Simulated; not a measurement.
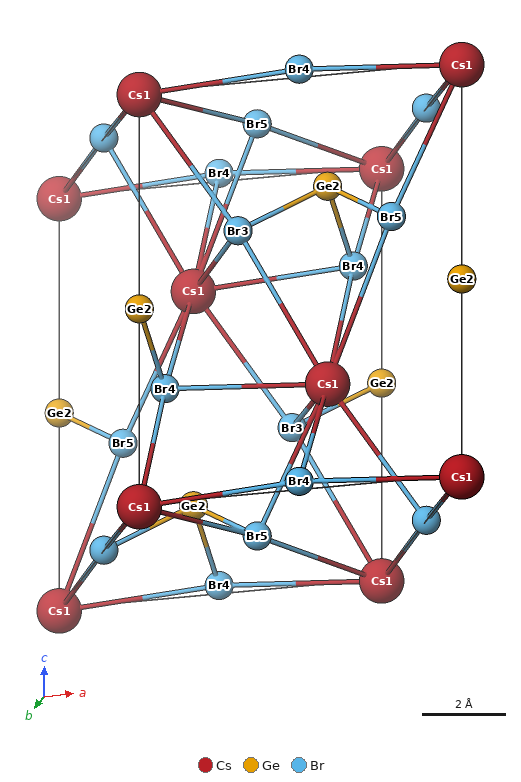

Figure 1. The structure (ball-and-stick view of the cell 3 times as large as that of the calculation, set on its symmetry axes, seen at an oblique angle; atoms are numbered from 1 in the order of the input). An atom can appear more than once, as a periodic image.

## CsGeBr3: single-point calculation

CsGeBr3 (R3m, 5 atoms in the cell), computed with DFT, PBE, plane waves, PAW, no spin polarisation.

The structure derives from a Materials Project entry. The geometry comes from this level: PBE. It belongs to a series of runs on one base structure; here: volume +3%. Figures and captions count atoms from 1; the log counts them from 0 in places.

Input file:
```yaml
crystal:
  lattice:
    - [4.0601855133, 2.344149199, 3.5062618439]
    - [-4.0601855133, 2.344149199, 3.5062618439]
    - [0.0, -4.6882983981, 3.5062618439]
  atoms:
    - { symbol: Cs, position: [-0.0054484639, -0.0054484639, -0.0054484639] }
    - { symbol: Ge, position: [0.4745709988, 0.4745709988, 0.4745709988] }
    - { symbol: Br, position: [0.0325471687, 0.5081651482, 0.5081651482] }
    - { symbol: Br, position: [0.5081651482, 0.5081651482, 0.0325471687] }
    - { symbol: Br, position: [0.5081651482, 0.0325471687, 0.5081651482] }
kpoints:
  mp_grid: { grid: [4, 4, 4] }
hamiltonian:
  xc: pbe
scf:
  occupations: { method: fixed }
  n_extra_bands: 5
output:
  forces: true
  stress: true
  eigenvalues: true
```

Run as:
```bash
dft run input.yaml --threads 2 --pin off --max-ram 3686MiB --backend cpu --events-out ev --progress --plain --runs-dir out
```

Log:
```
scf.n_extra_bands = 5 over 22 filled bands (N_el = 44.0): the run solves 27 bands
Engine: dft, aarch64-unknown-linux-gnu
Pseudopotentials: kind: paw
Pseudopotential: Cs, paw, valence charge 9, recommended cutoff 420 eV (normal), Cs.paw
Pseudopotential: Ge, paw, valence charge 14, recommended cutoff 420 eV (normal), Ge.paw
Pseudopotential: Br, paw, valence charge 7, recommended cutoff 420 eV (normal), Br.paw
Functional definition: PBE
  parameter kappa = 0.804
  parameter beta = 0.06672455060314922
  exchange = pbe_x(kappa = kappa, mu = beta*pi^2/3)
  correlation = pbe_c(beta = beta)
Crystal: 5 atoms, lattice volume = 200.229 Å³
Basis set: ecut = 420 eV, 3911 PW (Γ), exchange–correlation on 80×80×80 points (8 copies of the dense FFT grid, shifted against one another)
Bands: 27, of which v1, the nominal top of the filled ones, is band 22 counted from 1 (21 counted from 0)
Symmetry: 6 space group operations
Space group: R3m (ITA 160), of the structure as read, at distance tolerance 5.9e-5 Å
k-points: 13 of 64 (time reversal used)
Non-local potential: Cs, projectors of the file, l = 0: 3, l = 1: 2, l = 2: 2, l = 3: 2
Non-local potential: Ge, projectors of the file, l = 0: 2, l = 1: 2, l = 2: 3, l = 3: 1
Non-local potential: Br, projectors of the file, l = 0: 2, l = 1: 2, l = 2: 2
PAW form: soft (Blöchl's): semilocal exchange-correlation on the pseudo side does not see the compensation charge
PAW one-centre angular grid: Cs, 194 points (default); XC on 64 Gauss nodes
PAW one-centre angular grid: Ge, 590 points (default); XC on 64 Gauss nodes
PAW one-centre angular grid: Br, 110 points (default); XC on 64 Gauss nodes
Initial density: superposition of atomic densities (neutral atoms: chi_scale 0, normalization atom), corrected by the library's trained network
Initial wavefunctions: pseudopotential atomic-orbital guess
Functional: x = pbe(κ = 0.804, μ = 0.2195149727645171), c = pbe(β = 0.06672455060314922)
SCF iter   1: F=—  HF=-18320.960282 eV  |F-HF|=—  |Δ(HF+E_count)|=         —  Δρ=8.73e-4  dr2=1.84e-3  ethr=1.77e-3  ⟨swp⟩=5.7  Hψ=1430  notcnv=0  defer=34
preconditioner: auto → Resta (q_TF=auto, 2.119 Å⁻¹)  ε∞=3.2  [insulator: Δε(μ)=1.618 eV  Ē_g=10.068 eV  n_scr=26 (ndim 8)  ℏωp=14.8 eV  f_vac=0.059  ε∞_Penn≈3.2]
SCF iter   2: F=—  HF=-18320.960111 eV  |F-HF|=—  |Δ(HF+E_count)|=   1.71e-4  Δρ=3.99e-4  dr2=2.13e-4  ethr=4.18e-6  ⟨swp⟩=3.8  Hψ=944  notcnv=0  defer=37
SCF iter   3: F=—  HF=-18320.960302 eV  |F-HF|=—  |Δ(HF+E_count)|=   1.91e-4  Δρ=1.59e-4  dr2=3.33e-5  ethr=4.84e-7  ⟨swp⟩=2.1  Hψ=520  notcnv=0  defer=37
SCF iter   4: F=—  HF=-18320.960405 eV  |F-HF|=—  |Δ(HF+E_count)|=   1.02e-4  Δρ=2.74e-5  dr2=1.41e-6  ethr=7.58e-8  ⟨swp⟩=2.0  Hψ=617  notcnv=0  defer=33
SCF iter   5: F=—  HF=-18320.960406 eV  |F-HF|=—  |Δ(HF+E_count)|=   1.50e-6  Δρ=1.15e-5  dr2=3.08e-7  ethr=3.21e-9  ⟨swp⟩=2.0  Hψ=624  notcnv=0  defer=34
SCF iter   6: F=-18320.960406 eV  HF=-18320.960406 eV  |F-HF|=3.68e-8  |Δ(HF+E_count)|=   2.97e-7  Δρ=3.16e-6  dr2=3.18e-8  ethr=2.27e-10  ⟨swp⟩=13.2  Hψ=2148  notcnv=0
SCF 1 converged in 6 iterations: F = -18320.960406 eV  dr2 = 3.18e-8
  greatest PAW one-centre occupation: 0.998 electrons in one spin orbital (limit 2), on the Ge atom at site 1 (counted from 0), in its partial waves of l = 2
SCF converged after 6 iterations
Free energy (F): -18320.960406 eV
Harris-Foulkes:  -18320.960406 eV  (|F-HF|=3.68e-8)
Internal energy: -18320.960406 eV  (E = F + TS)
E sigma→0 (E₀):  -18320.960406 eV
Fermi energy:    2.815562 eV
--- Per-component energies (eV) ---
  E_band       = -355.355667
  E_kinetic    = 648.292388
  E_local      = -4234.259162  (includes V_loc(G=0)·N_el)
  E_nonlocal   = 653.612450
  E_hartree    = 1716.406245
  E_xc         = -1041.520111
  E_vxc        = -498.864184  (∫ρ·V_xc dr)
  E_paw        = -13820.339618  (= ΣΔE_a)
  E_vpaw       = -356.951359  (= ΣTr[D̂ρ^β])
  E_aug_tail   = 0.000294  (compensation charges beyond the density's cutoff)
  E_ewald      = -2243.152892
  E_smearing   = -0.000000  (= −TS)
  E_closure    = -0.000000  (closes the sum)
  Σ components = -18320.960406   (vs F -18320.960406, Δ=0.00e0)
--- Forces (eV/Å), atoms counted from 1 ---
  atom   1  Cs     0.00000000     0.00000000    -0.00540395
  atom   2  Ge     0.00000000     0.00000000    -0.19006033
  atom   3  Br     0.09330530     0.05386984     0.06514801
  atom   4  Br     0.00000000    -0.10773968     0.06514801
  atom   5  Br    -0.09330530     0.05386984     0.06514801
  max |Σ_I F_I| component: 2.02e-5 eV/Å
--- Stress (GPa, compression-positive) ---
       -0.557095      -0.000000       0.000000
        0.000000      -0.557095      -0.000000
        0.000000      -0.000000      -0.464604
  P = ⅓ Tr σ = -0.5263 GPa (-5.263 kbar)
--- Band table (eV; the first three rows and the last of 13) ---
  k-point 0: bands = ["-21.8104", "-21.8104", "-21.7908", "-21.7908", "-21.7802", "-18.3538", "-11.8418", "-11.2897", "-11.2897", "-5.1541", "-5.1534", "-5.1534", "-4.1944", "-1.2157", "-1.2157", "-0.6672", "0.8135", "0.8135", "1.0108", "1.0749", "1.0749", "1.0853", "6.1661", "7.1337", "7.2392", "7.2392", "7.6003"]
  k-point 1: bands = ["-21.8104", "-21.8103", "-21.7908", "-21.7907", "-21.7802", "-18.3533", "-11.7952", "-11.3397", "-11.2887", "-5.1513", "-5.1474", "-5.1433", "-4.4188", "-1.1739", "-1.1403", "-0.1742", "0.7220", "0.7833", "0.8755", "0.9440", "1.0293", "1.2003", "6.4892", "6.7688", "7.3767", "7.5828", "7.6110"]
  k-point 2: bands = ["-21.8104", "-21.8102", "-21.7908", "-21.7907", "-21.7802", "-18.3527", "-11.7349", "-11.4034", "-11.2878", "-5.1474", "-5.1413", "-5.1352", "-4.6035", "-1.1288", "-1.0714", "0.1344", "0.6304", "0.7575", "0.8024", "0.8712", "0.9923", "1.5425", "5.3040", "7.3704", "7.6237", "7.7151", "8.2096"]
  k-point 12: bands = ["-21.8100", "-21.8100", "-21.7906", "-21.7906", "-21.7802", "-18.3509", "-11.5913", "-11.3956", "-11.3956", "-5.4355", "-5.1902", "-5.1889", "-5.1889", "-0.0685", "-0.0179", "-0.0179", "0.3557", "0.3557", "1.3773", "1.3773", "1.3830", "2.8156", "4.4267", "4.6812", "4.6812", "7.6973", "8.1817"]
```

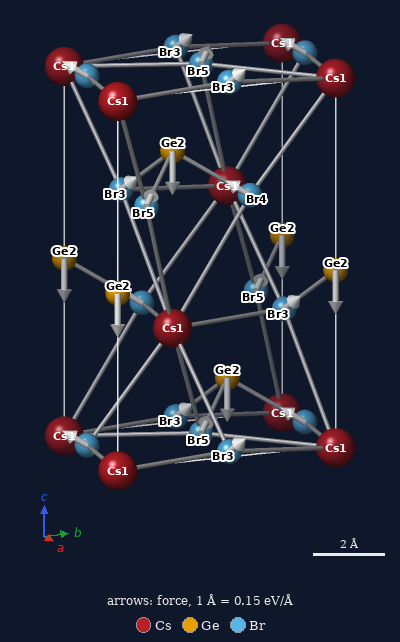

Figure 2. Forces on the atoms as white arrows (ball-and-stick view of the cell 3 times as large as that of the calculation, set on its symmetry axes, seen slightly off an axis; atoms are numbered from 1 in the order of the input); the smallest are left out. The largest act on Ge2 (0.19 eV/Å); all 3 Br atoms (0.13 eV/Å). The geometry is not a stationary point of this energy.

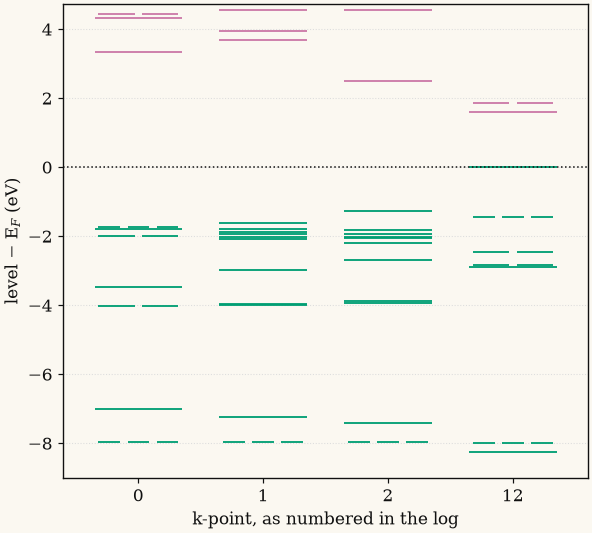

Figure 3. Kohn–Sham levels near the Fermi level (dotted) at the few k-points that the log prints; levels within 0.02 eV of each other stand side by side. Among these points the highest filled and lowest empty levels are 1.61 eV apart, which is the gap on the mesh.

Summary:

```csv
quantity,value
outcome,converged
space group (tolerance 0.01 Å),R3m (160)
electrons treated,44
free energy,−18320.9604 eV
Fermi energy,2.816 eV
gap on the k-point mesh,1.61 eV
pressure,−0.53 GPa
largest force (length of the vector),0.190 eV/Å
hardware,"2 threads of Arm Neoverse V2, 24 GiB of memory available, shared host"
wall time,3.1 s (CPU time 6 s)
peak memory,0.39 GiB
```
